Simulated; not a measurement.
# Phonon-limited resistivity of GePt (Pnma)

Aim: how strongly do electrons couple to phonons in GePt (Pnma), and what resistivity does that give?

Program: an electronic-structure code. Level of theory: DFT PBE, scalar-relativistic, plane waves, PAW; PAW set soft_1. Results are calculated unless marked as measured.

Experimental background.

“Strong Electron-Phonon Coupling Superconductivity Induced by a Low-lying Phonon in IrGe” (2018, arxiv:1803.07238) reports for PtGe, by low-temperature specific heat fit below 6 K (polycrystalline, solid-state reaction): Sommerfeld coefficient γ (normal-state electronic coefficient, per mol formula unit) 1.39 mJ/(mol K²).

## (1) Starting point

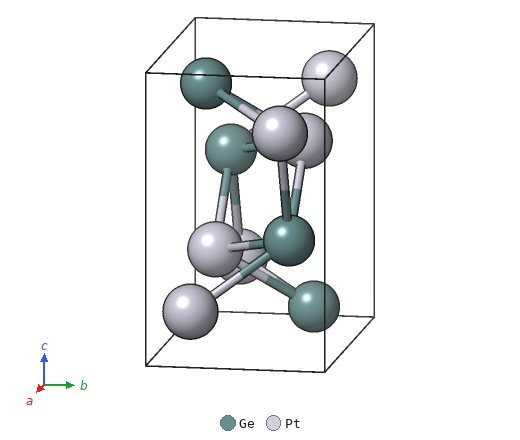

Start, viewed slightly off an axis; germanium teal, platinum light grey. Some periodic images of atoms are drawn too.

## (2) Rough relaxation

The start is far from rest, so a relaxation with loose thresholds does the first part.

File input.yaml:

```yaml
crystal:
  lattice:
    - [5.719, 0.0, 0.0]
    - [0.0, 3.697, 0.0]
    - [0.0, 0.0, 6.084]
  atoms:
    - { symbol: Ge, position: [0.185, 0.25, 0.59] }
    - { symbol: Ge, position: [0.315, 0.75, 0.09] }
    - { symbol: Ge, position: [0.685, 0.25, 0.91] }
    - { symbol: Ge, position: [0.815, 0.75, 0.41] }
    - { symbol: Pt, position: [0.9995, 0.25, 0.1908] }
    - { symbol: Pt, position: [0.5005, 0.75, 0.6908] }
    - { symbol: Pt, position: [0.4995, 0.25, 0.3092] }
    - { symbol: Pt, position: [0.0005, 0.75, 0.8092] }
kpoints:
  mp_grid: { grid: [4, 6, 4] }
hamiltonian:
  xc: pbe
  pseudopotentials: { kind: paw, paw: { folder: soft_1 } }
scf:
  occupations: { method: gaussian, width: 0.1 }
output:
  forces: true
  stress: true
  eigenvalues: true
relax:
  adjacent_minimum: "off"
  f_tol: 0.05
  max_steps: 80
  cell: { stress_tol: 0.5 }
```

The run is started by

```
dft run input.yaml --threads 16 --pin off --max-ram 92160MiB --backend cuda --events-out ev --progress --plain --runs-dir out --max-vram 78GiB
```

Numbers of over 12 decimals in the logs are rounded to 6 here.

Log:

```text
The last accepted step is kept in <dir> (removed where the run ends without a failure and the disk answers)
Engine: dft, aarch64-unknown-linux-gnu
Pseudopotentials: kind: paw
Pseudopotential: Ge, paw, valence charge 14, recommended cutoff 420 eV (normal), soft_1/Ge.paw
Pseudopotential: Pt, paw, valence charge 18, recommended cutoff 420 eV (normal), soft_1/Pt.paw
Functional definition: PBE
  parameter kappa = 0.804
  parameter beta = 0.066725
  exchange = pbe_x(kappa = kappa, mu = beta*pi^2/3)
  correlation = pbe_c(beta = beta)
concurrent solve slots: 12 of 16 are kept, ahead of what memory takes: no pass of the eigensolver takes more rounds on 12
[...]
Crystal: 8 atoms, lattice volume = 128.635 Å³
Basis set: ecut = 420 eV, 2527 PW (Γ), exchange–correlation on 80×50×90 points (8 copies of the dense FFT grid, shifted against one another)
Bands: 77, of which v1, the nominal top of the filled ones, is band 64 counted from 1 (63 counted from 0)
Symmetry: 8 space group operations
Space group: Pnma (ITA 62), of the structure as read, at distance tolerance 5.0e-5 Å
k-points: 36 of 96
Non-local potential: Ge, projectors of the file, l = 0: 2, l = 1: 2, l = 2: 3, l = 3: 1
Non-local potential: Pt, projectors of the file, l = 0: 3, l = 1: 2, l = 2: 2, l = 3: 1
PAW form: soft (Blöchl's): semilocal exchange-correlation on the pseudo side does not see the compensation charge
PAW one-centre angular grid: Ge, 590 points (default); XC on 64 Gauss nodes
PAW one-centre angular grid: Pt, 590 points (default); XC on 64 Gauss nodes
Initial density: superposition of atomic densities (chi_scale 0.1, normalization cell, long waves kept (reshape's long-wave potential 0.00 eV rms))
Initial wavefunctions: pseudopotential atomic-orbital guess
[...]
Functional: x = pbe(κ = 0.804, μ = 0.219515), c = pbe(β = 0.066725)
SCF iter   1: F=—  HF=-67286.235115 eV  |F-HF|=—  |Δ(HF+E_count)|=         —  Δρ=1.03e-1  dr2=1.79e1  ethr=3.10e-3  ⟨swp⟩=5.1  Hψ=8917  notcnv=0  defer=17
preconditioner: auto → Kerker (q_TF=auto, 2.726 Å⁻¹)  [metal: Δε(μ)=0.072 eV  Ē_g=17.686 eV  σ=0.100 eV  W_gap=0.38  n_scr=42 (ndim 8)  ℏωp=32.1 eV  f_vac=0.000  D(μ)=2.19/eV (n_scr^D=10)]
SCF iter   2: F=—  HF=-67283.389887 eV  |F-HF|=—  |Δ(HF+E_count)|=    2.85e0  Δρ=5.27e-2  dr2=4.84e0  ethr=3.10e-3  ⟨swp⟩=2.0  Hψ=4129  notcnv=0  defer=218
[...]
SCF iter   9: F=-67282.393026 eV  HF=-67282.393026 eV  |F-HF|=3.93e-10  |Δ(HF+E_count)|=   1.02e-7  Δρ=4.06e-6  dr2=2.18e-8  ethr=7.81e-11  ⟨swp⟩=9.8  Hψ=11488  notcnv=0
SCF 1 converged in 9 iterations: F = -67282.393026 eV  dr2 = 2.18e-8
  greatest PAW one-centre occupation: 1.000 electrons in one spin orbital (limit 2), on the Pt atom at site 7 (counted from 0), in its partial waves of l = 0
relax step   1: F+E_penalty+E_count = -67282.39302579 eV  Δ(F+E_penalty+E_count) = +0.000e0 eV  max|allowed force component| = 1.016e-1 eV/Å  Δτ_max = 0.0000 Å  P = +8.299 GPa  Ω = 128.635 Å³  (9 SCF iters, dr2 threshold 1.00e-7 eV, accepted)
concurrent solve slots: 12 of 16 are kept, ahead of what memory takes: no pass of the eigensolver takes more rounds on 12
[...]
Crystal: 8 atoms, lattice volume = 139.755 Å³
Basis set: ecut = 420 eV, 2739 PW (Γ), exchange–correlation on 80×50×90 points (8 copies of the dense FFT grid, shifted against one another)
[...]
iter 1 solved again at ethr=1.71e-4 eV; its pass at ethr=3.10e-3 eV (dr2=2.19e-1 eV) is discarded
SCF iter   1: F=—  HF=-67282.511779 eV  |F-HF|=—  |Δ(HF+E_count)|=         —  Δρ=1.13e-2  dr2=2.26e-1  ethr=1.71e-4  ⟨swp⟩=1.8  Hψ=11582  notcnv=0
preconditioner: auto → Kerker (q_TF=auto, 2.689 Å⁻¹)  [metal: Δε(μ)=0.086 eV  Ē_g=16.884 eV  σ=0.100 eV  W_gap=0.46  n_scr=42 (ndim 8)  ℏωp=30.8 eV  f_vac=0.007  D(μ)=2.69/eV (n_scr^D=10)]
SCF iter   2: F=—  HF=-67282.481303 eV  |F-HF|=—  |Δ(HF+E_count)|=   3.05e-2  Δρ=6.29e-3  dr2=7.32e-2  ethr=1.71e-4  ⟨swp⟩=1.0  Hψ=2772  notcnv=0
[...]
SCF iter   7: F=-67282.467765 eV  HF=-67282.467765 eV  |F-HF|=8.10e-8  |Δ(HF+E_count)|=   5.64e-7  Δρ=9.71e-6  dr2=2.19e-7  ethr=6.25e-10  ⟨swp⟩=5.8  Hψ=11385  notcnv=0
SCF 2 converged in 7 iterations: F = -67282.467765 eV  dr2 = 2.19e-7
relax step   2: F+E_penalty+E_count = -67282.46776478 eV  Δ(F+E_penalty+E_count) = -7.474e-2 eV  max|allowed force component| = 5.087e-2 eV/Å  Δτ_max = 0.0417 Å  P = -4.462 GPa  Ω = 139.755 Å³  energy of the carried Pulay correction = -5.491e-3 eV  (7 SCF iters, dr2 threshold 8.00e-7 eV, accepted)
[...]
SCF 3 converged in 6 iterations: F = -67282.543011 eV  dr2 = 3.99e-7
relax step   3: F+E_penalty+E_count = -67282.54301072 eV  Δ(F+E_penalty+E_count) = -7.525e-2 eV  max|allowed force component| = 1.971e-2 eV/Å  Δτ_max = 0.0232 Å  P = -0.498 GPa  Ω = 135.466 Å³  energy of the carried Pulay correction = -3.428e-3 eV  (6 SCF iters, dr2 threshold 8.00e-7 eV, accepted)
[...]
relax step   4: F+E_penalty+E_count = -67282.54476845 eV  Δ(F+E_penalty+E_count) = -1.758e-3 eV  max|allowed force component| = 1.517e-2 eV/Å  Δτ_max = 0.0060 Å  P = +0.092 GPa  Ω = 134.841 Å³  energy of the carried Pulay correction = -3.122e-3 eV  (6 SCF iters, dr2 threshold 8.00e-7 eV, accepted)
[...]
SCF 5 converged in 6 iterations: F = -67282.547652 eV  dr2 = 2.76e-10
relax step   5: F+E_penalty+E_count = -67282.54765171 eV  Δ(F+E_penalty+E_count) = -2.883e-3 eV  max|allowed force component| = 1.527e-2 eV/Å  Δτ_max = 0.0000 Å  P = +0.081 GPa  Ω = 134.841 Å³  stress off target by 1.32e-1 GPa  SCF on the basis re-selected at this cell (its energy is not comparable with the rows above)  (6 SCF iters)
[...]
SCF converged after 6 iterations
[...]
atom   3  Ge    -0.00566044    -0.00000000     0.01526983
  atom   4  Ge     0.00566044     0.00000000     0.01526983
  atom   5  Pt     0.01026631     0.00000000     0.00377638
  atom   6  Pt    -0.01026631     0.00000000     0.00377638
  atom   7  Pt     0.01026631    -0.00000000    -0.00377638
  atom   8  Pt    -0.01026631    -0.00000000    -0.00377638
  max |Σ_I F_I| component: 6.94e-18 eV/Å
--- Stress (GPa, compression-positive) ---
        0.088384      -0.000000      -0.000000
       -0.000000       0.131618       0.000000
       -0.000000       0.000000       0.021833
  P = ⅓ Tr σ = 0.0806 GPa (0.806 kbar)
--- Band table (eV; the first three rows and the last of 36) ---
  k-point 0: bands = ["-82.0886", "-82.0856", "-82.0852", "-82.0822", "-36.3347", "-36.3215", "-36.3187", "-36.2851", "-36.2691", "-36.2558", "-36.2514", "-36.2463", "-36.2245", "-36.2151", "-36.2020", "-36.1993", "-8.1995", "-8.1924", "-8.1921", "-8.1894", "-8.1788", "-8.1685", "-8.1568", "-8.1532", "-8.1493", "-8.1483", "-8.1480", "-8.1425", "-8.1338", "-8.1328", "-8.1304", "-8.1295", "-8.1286", "-8.1276", "-8.1257 [...]
  k-point 1: bands = ["-82.0884", "-82.0866", "-82.0842", "-82.0825", "-36.3336", "-36.3262", "-36.3117", "-36.2911", "-36.2646", "-36.2546", "-36.2532", "-36.2481", "-36.2228", "-36.2163", "-36.2017", "-36.1997", "-8.1983", "-8.1932", "-8.1915", "-8.1895", "-8.1772", "-8.1699", "-8.1554", "-8.1522", "-8.1495", "-8.1491", "-8.1488", "-8.1442", "-8.1357", "-8.1329", "-8.1302", "-8.1292", "-8.1274", "-8.1273", "-8.1270 [...]
  k-point 2: bands = ["-82.0877", "-82.0877", "-82.0832", "-82.0832", "-36.3305", "-36.3305", "-36.3016", "-36.3016", "-36.2580", "-36.2580", "-36.2516", "-36.2516", "-36.2193", "-36.2193", "-36.2008", "-36.2008", "-8.1955", "-8.1955", "-8.1902", "-8.1902", "-8.1734", "-8.1734", "-8.1522", "-8.1522", "-8.1503", "-8.1503", "-8.1474", "-8.1474", "-8.1356", "-8.1356", "-8.1286", "-8.1286", "-8.1279", "-8.1279", "-8.1254 [...]
  k-point 35: bands = ["-82.0853", "-82.0853", "-82.0853", "-82.0853", "-36.3107", "-36.3107", "-36.3107", "-36.3107", "-36.2504", "-36.2504", "-36.2504", "-36.2504", "-36.2254", "-36.2254", "-36.2254", "-36.2254", "-8.1881", "-8.1881", "-8.1881", "-8.1881", "-8.1698", "-8.1698", "-8.1698", "-8.1698", "-8.1427", "-8.1427", "-8.1427", "-8.1427", "-8.1338", "-8.1338", "-8.1338", "-8.1338", "-8.1211", "-8.1211", "-8.121 [...]
--- Relaxed structure (4 steps of the walk, 4 accepted, 1 SCFs on fresh bases) ---
  F+E_penalty+E_count = -67282.54765171 eV   max|allowed force component| = 1.527e-2 eV/Å   (the final SCF, on the basis selected at the relaxed cell)
  cell:  # Å, volume = 134.8407 Å³
    - [5.830213, 0.0, 0.0]
    - [0.0, 3.744424, 0.0]
    - [0.0, 0.0, 6.176631]
  atoms:
    - { symbol: Ge, position: [0.185801, 0.250000, 0.587920] }
    - { symbol: Ge, position: [0.314199, 0.750000, 0.087920] }
    - { symbol: Ge, position: [0.685801, 0.250000, 0.912080] }
    - { symbol: Ge, position: [0.814199, 0.750000, 0.412080] }
    - { symbol: Pt, position: [0.997867, 0.250000, 0.192205] }
    - { symbol: Pt, position: [0.502133, 0.750000, 0.692205] }
    - { symbol: Pt, position: [0.497867, 0.250000, 0.307795] }
    - { symbol: Pt, position: [0.00213279, 0.750000, 0.807795] }
```

Wall time 3.9 s (1 × NVIDIA GB200 with 16 threads of Arm Neoverse V2, shared host); peak memory 1.2 GiB; 20 s of CPU time.

The steps of the relaxation:

```csv
step,energy less that of the first step (eV),largest force component (eV/Å),pressure (GPa),volume (Å³)
1,0.0000,0.1016,8.30,128.63
2,-0.0747,0.0509,-4.46,139.75
3,-0.1500,0.0197,-0.50,135.47
4,-0.1517,0.0152,0.09,134.84
5,-0.1546,0.0153,0.08,134.84
```

The log counts 1 steps on a newly chosen plane-wave basis, not all of them marked here; energy and pressure can jump at such steps.

The run keeps the 8 symmetry operations that it works with, so distortions that break them were not tested.

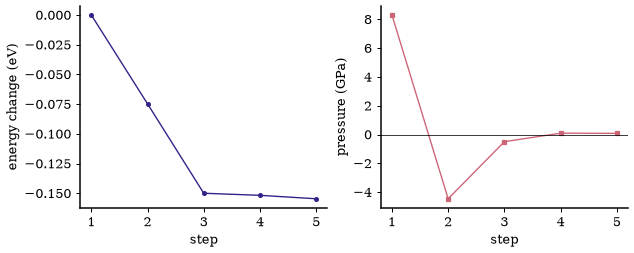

Energy and pressure along the relaxation.

```csv
"conventional cell, symmetrised",before,after,change
a (Å),5.719,5.830,+1.9 %
b (Å),3.697,3.744,+1.3 %
c (Å),6.084,6.177,+1.5 %
volume (Å³/atom),16.08,16.86,+4.8 %
```

The atoms that moved most (Å, as changes of fractional coordinates times the final cell):

```csv
atom,dx,dy,dz,length
Ge2,-0.005,0.000,-0.013,0.014
Ge3,0.005,0.000,0.013,0.014
Ge4,-0.005,0.000,0.013,0.014
Ge1,0.005,0.000,-0.013,0.014
Pt7,-0.010,0.000,-0.009,0.013
Pt6,0.010,0.000,0.009,0.013
Pt8,0.010,0.000,-0.009,0.013
Pt5,-0.010,0.000,0.009,0.013
```

This step gave:

```
pressure          : 0.08061 GPa
volume per atom   : 16.86 Å³/atom
metallic on mesh  : yes
gap on the k-mesh : 0 eV
```

The largest force is now 0.015 eV/Å and the largest stress component 0.13 GPa.

## (3) Relaxing cell and atoms

Lattice constant and positions set the bands and the force constants, so the cell is relaxed first.

File input.yaml:

```yaml
crystal:
  lattice:
    - [5.8302127945, 0.0, 0.0]
    - [0.0, 3.7444242229, 0.0]
    - [0.0, 0.0, 6.176630679]
  atoms:
    - { symbol: Ge, position: [0.185800514, 0.25, 0.5879199277] }
    - { symbol: Ge, position: [0.314199486, 0.75, 0.0879199277] }
    - { symbol: Ge, position: [0.685800514, 0.25, 0.9120800723] }
    - { symbol: Ge, position: [0.814199486, 0.75, 0.4120800723] }
    - { symbol: Pt, position: [0.9978672101, 0.25, 0.1922048343] }
    - { symbol: Pt, position: [0.5021327899, 0.75, 0.6922048343] }
    - { symbol: Pt, position: [0.4978672101, 0.25, 0.3077951657] }
    - { symbol: Pt, position: [0.0021327899, 0.75, 0.8077951657] }
kpoints:
  mp_grid: { grid: [4, 8, 4] }
hamiltonian:
  xc: pbe
  pseudopotentials: { kind: paw, paw: { folder: soft_1 } }
scf:
  occupations: { method: gaussian, width: 0.1 }
output:
  forces: true
  stress: true
  eigenvalues: true
relax:
  adjacent_minimum: "off"
  f_tol: 0.005
  max_steps: 80
  cell: { stress_tol: 0.05 }
```

Log:

```text
[the first part of the log is left out]
[...]
atom   3  Ge     0.00097442    -0.00000000    -0.00096329
  atom   4  Ge    -0.00097442     0.00000000    -0.00096329
  atom   5  Pt    -0.00194041     0.00000000    -0.00094091
  atom   6  Pt     0.00194041     0.00000000    -0.00094091
  atom   7  Pt    -0.00194041    -0.00000000     0.00094091
  atom   8  Pt     0.00194041    -0.00000000     0.00094091
  max |Σ_I F_I| component: 5.64e-18 eV/Å
--- Stress (GPa, compression-positive) ---
[...]
cell:  # Å, volume = 134.9887 Å³
    - [5.818248, 0.0, 0.0]
    - [0.0, 3.759026, 0.0]
    - [0.0, 0.0, 6.172057]
  atoms:
    - { symbol: Ge, position: [0.186644, 0.250000, 0.588825] }
    - { symbol: Ge, position: [0.313356, 0.750000, 0.088825] }
    - { symbol: Ge, position: [0.686644, 0.250000, 0.911175] }
    - { symbol: Ge, position: [0.813356, 0.750000, 0.411175] }
    - { symbol: Pt, position: [0.997631, 0.250000, 0.192628] }
    - { symbol: Pt, position: [0.502369, 0.750000, 0.692628] }
    - { symbol: Pt, position: [0.497631, 0.250000, 0.307372] }
    - { symbol: Pt, position: [0.00236882, 0.750000, 0.807372] }
[key lines of the parts left out:]
P = ⅓ Tr σ = 0.0005 GPa (0.005 kbar)
```

The job ended after 4.1 s (1 × NVIDIA GB200 with 16 threads; peak memory 1.2 GiB; 24 s of CPU time).

Relaxation path:

```csv
step,energy less that of the first step (eV),largest force component (eV/Å),pressure (GPa),volume (Å³)
1,0.0000,0.0285,0.07,134.84
2,-0.0007,0.0163,-0.10,135.11
3,-0.0009,0.0022,0.03,134.96
4,-0.0009,0.0019,0.00,134.99
5,-0.0010,0.0019,0.00,134.99
```

The log counts 1 steps on a newly chosen plane-wave basis, not all of them marked here; energy and pressure can jump at such steps.

```csv
"conventional cell, symmetrised",before,after,change
a (Å),5.830,5.818,-0.2 %
b (Å),3.744,3.759,+0.4 %
c (Å),6.177,6.172,-0.1 %
volume (Å³/atom),16.86,16.87,+0.1 %
```

Numbers from this step:

```
pressure        : 5.47e-4 GPa
volume per atom : 16.87 Å³/atom
```

The largest force is now 0.0019 eV/Å and the largest stress component 0.013 GPa.

## (4) Tight relaxation

Residual forces and stress shift phonon frequencies, so the cell is relaxed again, with tight thresholds and the mesh and smearing of this input.

File input.yaml:

```yaml
crystal:
  lattice:
    - [5.818247821, 0.0, 0.0]
    - [0.0, 3.7590262151, 0.0]
    - [0.0, 0.0, 6.1720570825]
  atoms:
    - { symbol: Ge, position: [0.1866438892, 0.25, 0.5888249373] }
    - { symbol: Ge, position: [0.3133561108, 0.75, 0.0888249373] }
    - { symbol: Ge, position: [0.6866438892, 0.25, 0.9111750627] }
    - { symbol: Ge, position: [0.8133561108, 0.75, 0.4111750627] }
    - { symbol: Pt, position: [0.9976311791, 0.25, 0.1926281701] }
    - { symbol: Pt, position: [0.5023688209, 0.75, 0.6926281701] }
    - { symbol: Pt, position: [0.4976311791, 0.25, 0.3073718299] }
    - { symbol: Pt, position: [0.0023688209, 0.75, 0.8073718299] }
kpoints:
  mp_grid: { grid: [5, 8, 5] }
hamiltonian:
  xc: pbe
  pseudopotentials: { kind: paw, paw: { folder: soft_1 } }
scf:
  occupations: { method: methfessel_paxton, width: 0.2 }
output:
  forces: true
  stress: true
  eigenvalues: true
relax:
  adjacent_minimum: "off"
  f_tol: 0.001
  max_steps: 60
  cell: { stress_tol: 0.01 }
```

Log:

```text
[the first part of the log is left out]
[...]
SCF converged after 6 iterations
[...]
atom   5  Pt    -0.00018193     0.00000000    -0.00063972
  atom   6  Pt     0.00018193    -0.00000000    -0.00063972
  atom   7  Pt    -0.00018193     0.00000000     0.00063972
  atom   8  Pt     0.00018193    -0.00000000     0.00063972
  max |Σ_I F_I| component: 2.13e-17 eV/Å
--- Stress (GPa, compression-positive) ---
       -0.000174       0.000000      -0.000000
[...]
- [5.810629, 0, 0]
    - [0, 3.768365, 0]
    - [0, 0, 6.162949]
  atoms:
    - { symbol: Ge, position: [0.186213, 0.250000, 0.589137] }
    - { symbol: Ge, position: [0.313787, 0.750000, 0.089137] }
    - { symbol: Ge, position: [0.686213, 0.250000, 0.910863] }
    - { symbol: Ge, position: [0.813787, 0.750000, 0.410863] }
    - { symbol: Pt, position: [0.997914, 0.250000, 0.192120] }
    - { symbol: Pt, position: [0.502086, 0.750000, 0.692120] }
    - { symbol: Pt, position: [0.497914, 0.250000, 0.307880] }
    - { symbol: Pt, position: [0.0020861, 0.750000, 0.807880] }
[key lines of the parts left out:]
P = ⅓ Tr σ = 0.0034 GPa (0.034 kbar)
```

Wall time 3.9 s (1 × NVIDIA GB200 with 16 threads); peak memory 1.2 GiB.

Relaxation path:

```csv
step,energy less that of the first step (eV),largest force component (eV/Å),pressure (GPa),volume (Å³)
1,0.0000,0.0277,0.01,134.99
2,-0.0004,0.0181,0.08,134.83
3,-0.0006,0.0010,-0.04,134.98
4,-0.0006,0.0006,0.00,134.95
5,-0.0006,0.0006,0.00,134.95
```

The log counts 1 steps on a newly chosen plane-wave basis, not all of them marked here; energy and pressure can jump at such steps.

```csv
"conventional cell, symmetrised",before,after,change
a (Å),5.818,5.811,-0.1 %
b (Å),3.759,3.768,+0.2 %
c (Å),6.172,6.163,-0.1 %
volume (Å³/atom),16.87,16.87,-0.0 %
```

The relaxed structure:

```cif
data_structure
_symmetry_space_group_name_H-M 'P 1'
_symmetry_Int_Tables_number 1
_cell_length_a 5.8106
_cell_length_b 3.7684
_cell_length_c 6.1629
_cell_angle_alpha 90.000
_cell_angle_beta 90.000
_cell_angle_gamma 90.000
_cell_volume 134.95
loop_
_atom_site_label
_atom_site_type_symbol
_atom_site_fract_x
_atom_site_fract_y
_atom_site_fract_z
_atom_site_occupancy
Ge1 Ge 0.18621 0.25000 0.58914 1
Ge2 Ge 0.31379 0.75000 0.08914 1
Ge3 Ge 0.68621 0.25000 0.91086 1
Ge4 Ge 0.81379 0.75000 0.41086 1
Pt5 Pt 0.99791 0.25000 0.19212 1
Pt6 Pt 0.50209 0.75000 0.69212 1
Pt7 Pt 0.49791 0.25000 0.30788 1
Pt8 Pt 0.00209 0.75000 0.80788 1
```

This step gave:

```yaml
pressure: 0.003393 GPa
```

The largest force is now 6.4e-4 eV/Å and the largest stress component 0.0071 GPa, small enough for phonons.

(Part 1 of 3 ends here.)

[Logs are printed without paths, hosts, clocks, repeated set-up lines and the standing remarks that a program may print on its own settings, such as how far it seeks lower states.]

[Hosts, paths, dates, database ids (printed as entryN), source tags and the programs' standing remarks are cut or masked in the printed files.]
